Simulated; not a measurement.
# CH₈N₂Si: geometry relaxation

CH₈N₂Si, computed with RKS PBE0-D4/def2-TZVP.

Figures and captions count atoms from 1; the log counts them from 0 in places.

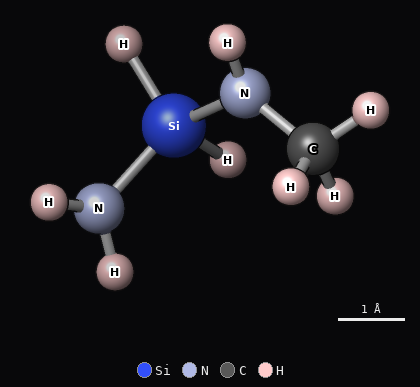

*The structure as given in the input (ball-and-stick view, seen at a tilt).*

### Key numbers

| quantity | value |
| --- | --- |
| outcome | converged |
| total energy | −12020.2654 eV |
| mean-field energy | −12020.0860 eV |
| dispersion energy | −0.1794 eV |
| SCF solution under orbital rotations | stable |
| largest force (length of the vector) at the end | 0.003 eV/Å |
| dipole moment | 1.92 D |
| hardware | 8 threads of Arm Neoverse V2, 23 GiB of memory available, shared host |
| wall time | 7 s (CPU time 46 s) |
| peak memory | 0.61 GiB |

### Input
```yaml
crystal:
  periodic: [false, false, false]
  atoms:
    - {symbol: Si, position_ang: [-0.282483, 0.176296, 1.198092]}
    - {symbol: N, position_ang: [0.294343, -0.610639, -0.214066]}
    - {symbol: C, position_ang: [-0.016269, -0.196129, -1.563202]}
    - {symbol: H, position_ang: [0.077842, 1.613092, 1.076626]}
    - {symbol: H, position_ang: [0.408373, -0.532816, 2.304933]}
    - {symbol: N, position_ang: [-1.961157, 0.209171, 1.553099]}
    - {symbol: H, position_ang: [0.584386, -1.572481, -0.139033]}
    - {symbol: H, position_ang: [-0.916979, -0.671482, -1.972507]}
    - {symbol: H, position_ang: [0.815308, -0.402735, -2.244062]}
    - {symbol: H, position_ang: [-0.181284, 0.884915, -1.582538]}
    - {symbol: H, position_ang: [-2.555571, 0.936206, 1.192331]}
    - {symbol: H, position_ang: [-2.484140, -0.621131, 1.776856]}
basis:
  gaussian: {orbitals: def2-TZVP}
hamiltonian: {xc: pbe0, dispersion: d4}
relax: {f_tol: 0.005, max_steps: 200}
```

Launch command:
```bash
dft run in.yaml --threads 8 --pin off --events-out ev --progress --plain --max-ram 19148MiB
```

### Output
```
Functional definition: PBE0
  name "PBE0"
  cite "Adamo & Barone, J. Chem. Phys. 110, 6158 (1999) doi:10.1063/1.478522"
  cite "Perdew, Burke & Ernzerhof, Phys. Rev. Lett. 77, 3865 (1996) doi:10.1103/PhysRevLett.77.3865"
  parent pbe
  parameter a = 0.25
  parameter kappa = 0.804
  parameter beta = 0.06672455060314922
  exchange = (1 - a)*pbe_x(kappa = kappa, mu = beta*pi^2/3) + a*exact_x
  correlation = pbe_c(beta = beta)
1110 factors; their error is unknown
mean field evaluation 1: about -12008.1095 eV, gradient 7.9e1 eV
mean field evaluation 2: about -11995.2778 eV, gradient 1.1e2 eV
mean field evaluation 4: about -12020.0030 eV, gradient 5.1e0 eV
mean field evaluation 8: about -12020.0538 eV, gradient 6.9e-2 eV
mean field evaluation 16: about -12020.0855 eV, gradient 1.4e-5 eV
mean field -12020.08554028 eV, -441.7299960988 hartree, gradient 1.4e-5 eV, S^2 0.000000; 0 other end points of the search recorded, 0 dependent functions left out
the calculation of the forces begins
reference -12020.08557347 eV, -441.7299973182 hartree; 21, 21 occupied and 157, 157 virtual orbitals, 1110 factors
relax step   1: F+E_penalty+E_count = -12020.26503636 eV  Δ(F+E_penalty+E_count) = +0.000e0 eV  max|allowed force component| = 6.207e-2 eV/Å  Δτ_max = 0.0000 Å  (27 SCF iters, accepted)
these checks for a lower state are left out or cut short: starts, cluster_reference, orbital_swaps, neighbouring_geometries, increment
1110 factors; their error is unknown
mean field -12020.08571290 eV, -441.7300024424 hartree, gradient 2.2e-5 eV, S^2 0.000000; 0 other end points of the search recorded, 0 dependent functions left out
the calculation of the forces begins
reference -12020.08574608 eV, -441.7300036618 hartree; 21, 21 occupied and 157, 157 virtual orbitals, 1110 factors
relax step   2: F+E_penalty+E_count = -12020.26517029 eV  Δ(F+E_penalty+E_count) = -1.339e-4 eV  max|allowed force component| = 3.158e-2 eV/Å  Δτ_max = 0.0035 Å  (32 SCF iters, accepted)
these checks for a lower state are left out or cut short: starts, cluster_reference, orbital_swaps, neighbouring_geometries, increment
1110 factors; their error is unknown
mean field -12020.08587232 eV, -441.7300083008 hartree, gradient 2.2e-5 eV, S^2 0.000000; 0 other end points of the search recorded, 0 dependent functions left out
the calculation of the forces begins
reference -12020.08590550 eV, -441.7300095201 hartree; 21, 21 occupied and 157, 157 virtual orbitals, 1110 factors
relax step   3: F+E_penalty+E_count = -12020.26528979 eV  Δ(F+E_penalty+E_count) = -1.195e-4 eV  max|allowed force component| = 1.572e-2 eV/Å  Δτ_max = 0.0053 Å  (32 SCF iters, accepted)
these checks for a lower state are left out or cut short: starts, cluster_reference, orbital_swaps, neighbouring_geometries, increment
1110 factors; their error is unknown
mean field evaluation 32: about -12020.0516 eV, gradient 5.9e-1 eV
mean field -12020.08589440 eV, -441.7300091124 hartree, gradient 2.2e-5 eV, S^2 0.000000; 0 other end points of the search recorded, 0 dependent functions left out
the calculation of the forces begins
reference -12020.08592757 eV, -441.7300103315 hartree; 21, 21 occupied and 157, 157 virtual orbitals, 1110 factors
relax step   4: F+E_penalty+E_count = -12020.26529751 eV  Δ(F+E_penalty+E_count) = -7.720e-6 eV  max|allowed force component| = 2.438e-2 eV/Å  Δτ_max = 0.0055 Å  (32 SCF iters, accepted)
these checks for a lower state are left out or cut short: starts, cluster_reference, orbital_swaps, neighbouring_geometries, increment
1110 factors; their error is unknown
mean field -12020.08594484 eV, -441.7300109660 hartree, gradient 2.2e-5 eV, S^2 0.000000; 0 other end points of the search recorded, 0 dependent functions left out
the calculation of the forces begins
reference -12020.08597801 eV, -441.7300121851 hartree; 21, 21 occupied and 157, 157 virtual orbitals, 1110 factors
relax step   5: F+E_penalty+E_count = -12020.26533002 eV  Δ(F+E_penalty+E_count) = -3.250e-5 eV  max|allowed force component| = 2.741e-3 eV/Å  Δτ_max = 0.0023 Å  (33 SCF iters, accepted)
1110 factors; their error is unknown
mean field evaluation 64: about -12020.0859 eV, gradient 2.3e-3 eV
```

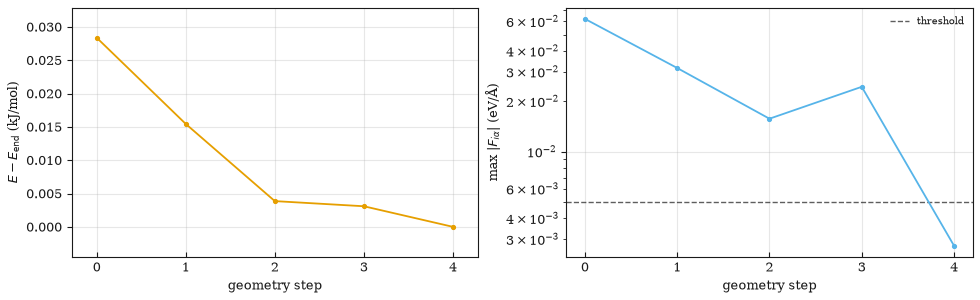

*Progress of the relaxation, step by step (the first geometry is step 0 here and step 1 in the log).*

After 4 geometry steps the energy has fallen by 0.03 kJ/mol. Largest force component: 0.062 eV/Å at the start, 0.0027 eV/Å at the end. The largest move after the best rigid fit is that of N2, 0.013 Å. Largest moves by element: N 0.013 Å, H 0.012 Å, Si 0.003 Å, C 0.003 Å. (Atoms are counted from 1 in the order of the input.)

```
mean field -12020.08594484 eV, -441.7300109660 hartree, gradient 2.2e-5 eV, S^2 0.000000; 1 other end points of the search recorded, 0 dependent functions left out
the calculation of the forces begins
reference -12020.08597801 eV, -441.7300121851 hartree; 21, 21 occupied and 157, 157 virtual orbitals, 1110 factors
Total energy: -12020.26536319 eV, -441.7366044687 hartree
Atom 0 at    -0.284751     0.174149     1.196589 Å, force     0.001319     0.002502    -0.001470 eV/Å
Atom 1 at     0.282537    -0.615520    -0.214904 Å, force    -0.001544     0.000473    -0.001162 eV/Å
Atom 2 at    -0.016195    -0.197933    -1.565077 Å, force     0.001200     0.000190    -0.000562 eV/Å
Atom 3 at     0.072949     1.612166     1.075338 Å, force     0.001389     0.001058     0.001113 eV/Å
Atom 4 at     0.410320    -0.532532     2.302802 Å, force    -0.000291    -0.001153    -0.002282 eV/Å
Atom 5 at    -1.962046     0.211610     1.561188 Å, force     0.000210    -0.001769    -0.000468 eV/Å
Atom 6 at     0.595666    -1.569561    -0.139764 Å, force    -0.000554    -0.000088     0.002741 eV/Å
Atom 7 at    -0.913558    -0.671802    -1.984272 Å, force    -0.000206    -0.000873     0.000774 eV/Å
Atom 8 at     0.820471    -0.403476    -2.239831 Å, force     0.000340     0.000062     0.000395 eV/Å
Atom 9 at    -0.181555     0.883149    -1.583810 Å, force    -0.000761     0.000006     0.000454 eV/Å
Atom 10 at    -2.554140     0.941896     1.202974 Å, force     0.000052    -0.000644     0.000607 eV/Å
Atom 11 at    -2.487328    -0.619877     1.775297 Å, force    -0.001154     0.000236    -0.000138 eV/Å
Dipole moment:    -0.239260    -0.206086    -0.246336 e Å
```

### Trajectory as extended XYZ (Å, eV, eV/Å), 5 frames, from step=1 to step=5
```
12
Properties=species:S:1:pos:R:3:forces:R:3 step=1 energy=-12020.26504
Si   -0.2825    0.1763    1.1981    0.0342  -0.0307  -0.0621
N     0.2943   -0.6106   -0.2141   -0.0272   0.0056   0.0316
C    -0.0163   -0.1961   -1.5632    0.0213   0.0000   0.0184
H     0.0778    1.6131    1.0766   -0.0050   0.0078   0.0069
H     0.4084   -0.5328    2.3049   -0.0018   0.0012   0.0068
N    -1.9612    0.2092    1.5531   -0.0130   0.0057   0.0118
H     0.5844   -1.5725   -0.1390    0.0062   0.0117   0.0000
H    -0.9170   -0.6715   -1.9725   -0.0075   0.0015  -0.0104
H     0.8153   -0.4027   -2.2441   -0.0050  -0.0038  -0.0013
H    -0.1813    0.8849   -1.5825   -0.0043   0.0009  -0.0004
H    -2.5556    0.9362    1.1923    0.0010   0.0000   0.0003
H    -2.4841   -0.6211    1.7769    0.0011   0.0001  -0.0017
12
Properties=species:S:1:pos:R:3:forces:R:3 step=2 energy=-12020.26517
Si   -0.2830    0.1758    1.1969    0.0223  -0.0166  -0.0316
N     0.2924   -0.6117   -0.2146   -0.0240   0.0062   0.0200
C    -0.0156   -0.1965   -1.5640    0.0115   0.0006   0.0098
H     0.0758    1.6133    1.0771   -0.0014   0.0029   0.0005
H     0.4078   -0.5322    2.3047    0.0007  -0.0008   0.0012
N    -1.9612    0.2095    1.5550   -0.0095   0.0028   0.0065
H     0.5861   -1.5723   -0.1392    0.0060   0.0068  -0.0005
H    -0.9162   -0.6705   -1.9757   -0.0034  -0.0004  -0.0030
H     0.8165   -0.4038   -2.2439   -0.0019  -0.0015  -0.0001
H    -0.1801    0.8846   -1.5832   -0.0007   0.0005  -0.0006
H    -2.5558    0.9369    1.1950    0.0004   0.0005  -0.0006
H    -2.4843   -0.6208    1.7785   -0.0002  -0.0010  -0.0016
12
Properties=species:S:1:pos:R:3:forces:R:3 step=3 energy=-12020.26529
Si   -0.2840    0.1748    1.1956   -0.0077   0.0097   0.0157
N     0.2873   -0.6133   -0.2148   -0.0052  -0.0089  -0.0093
C    -0.0152   -0.1970   -1.5647   -0.0027  -0.0025  -0.0034
H     0.0735    1.6130    1.0753    0.0007  -0.0012  -0.0002
H     0.4085   -0.5327    2.3029    0.0010   0.0004  -0.0021
N    -1.9618    0.2104    1.5585    0.0043  -0.0012   0.0001
H     0.5906   -1.5707   -0.1388    0.0028   0.0025  -0.0026
H    -0.9151   -0.6694   -1.9804    0.0032   0.0002   0.0034
H     0.8187   -0.4053   -2.2420    0.0013   0.0011   0.0006
H    -0.1786    0.8844   -1.5841    0.0020  -0.0002   0.0001
H    -2.5561    0.9384    1.1995    0.0008   0.0014  -0.0012
H    -2.4854   -0.6203    1.7796   -0.0004  -0.0015  -0.0011
12
Properties=species:S:1:pos:R:3:forces:R:3 step=4 energy=-12020.26530
Si   -0.2850    0.1755    1.1959    0.0069  -0.0244   0.0056
N     0.2826   -0.6160   -0.2147    0.0012   0.0109   0.0020
C    -0.0158   -0.1978   -1.5645    0.0018  -0.0003  -0.0042
H     0.0728    1.6133    1.0746   -0.0002   0.0016  -0.0018
H     0.4104   -0.5318    2.3016   -0.0003   0.0030   0.0010
N    -1.9622    0.2111    1.5612    0.0023   0.0112  -0.0059
H     0.5943   -1.5706   -0.1404   -0.0012   0.0020   0.0100
H    -0.9141   -0.6706   -1.9824   -0.0049  -0.0002  -0.0084
H     0.8201   -0.4045   -2.2399   -0.0009  -0.0001   0.0012
H    -0.1795    0.8835   -1.5828   -0.0022   0.0016  -0.0020
H    -2.5547    0.9411    1.2029   -0.0010  -0.0049   0.0028
H    -2.4867   -0.6210    1.7750   -0.0015  -0.0004  -0.0003
12
Properties=species:S:1:pos:R:3:forces:R:3 step=5 energy=-12020.26533
Si   -0.2848    0.1741    1.1966    0.0013   0.0025  -0.0015
N     0.2825   -0.6155   -0.2149   -0.0015   0.0005  -0.0012
C    -0.0162   -0.1979   -1.5651    0.0012   0.0002  -0.0006
H     0.0729    1.6122    1.0753    0.0014   0.0011   0.0011
H     0.4103   -0.5325    2.3028   -0.0003  -0.0012  -0.0023
N    -1.9620    0.2116    1.5612    0.0002  -0.0018  -0.0005
H     0.5957   -1.5696   -0.1398   -0.0006  -0.0001   0.0027
H    -0.9136   -0.6718   -1.9843   -0.0002  -0.0009   0.0008
H     0.8205   -0.4035   -2.2398    0.0003   0.0001   0.0004
H    -0.1816    0.8831   -1.5838   -0.0008   0.0000   0.0005
H    -2.5541    0.9419    1.2030    0.0001  -0.0006   0.0006
H    -2.4873   -0.6199    1.7753   -0.0012   0.0002  -0.0001
```

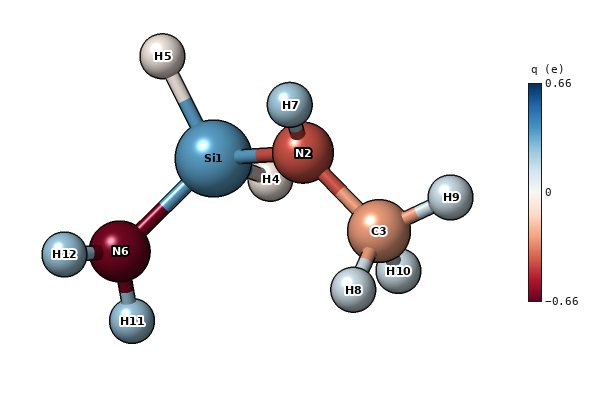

*Mulliken charges, as the colour of each atom (ball-and-stick view, seen at a tilt; atoms are numbered from 1 in the order of the input; Mulliken charges depend strongly on the basis).*

By element: Si +0.35, N −0.62 to −0.42, C −0.27 and H −0.05 to +0.24 e.
